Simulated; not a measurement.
# Majority and minority bands of VPt₃

VPt₃, cubic, space group Pm3̄m (No. 221); a = 3.870 Å. Its bands are unfolded onto a lattice whose cell is four times smaller. The run ends with a net moment of 1.2 μB a cell. Calculated with the LDA functional (a plane-wave cutoff of 420 eV and 10 × 10 × 10 k-points). Zero is the Fermi level.

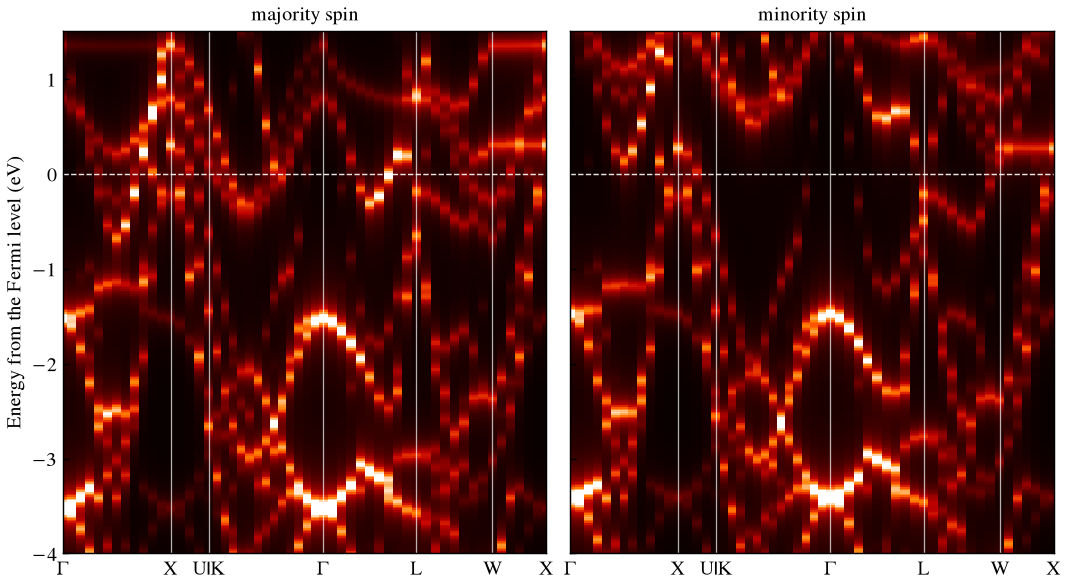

Both spins have states at or near the Fermi level along this path. The state was reached from one start with parallel moments; other magnetic orders weren't compared here. For this picture levels are drawn 120 meV wide (full width at half height); bright means much weight. The run has no spin–orbit coupling, which matters for Pt.

Run time: 11 s on 4 threads of Intel Xeon Platinum 8559C (Emerald Rapids), shared host (SCF, states at listed k-points, bands and DOS, LDA, spin-polarised, VPt3, 4 atoms, k-mesh 10×10×10, cutoff 420 eV, dense mesh 12×12×12).
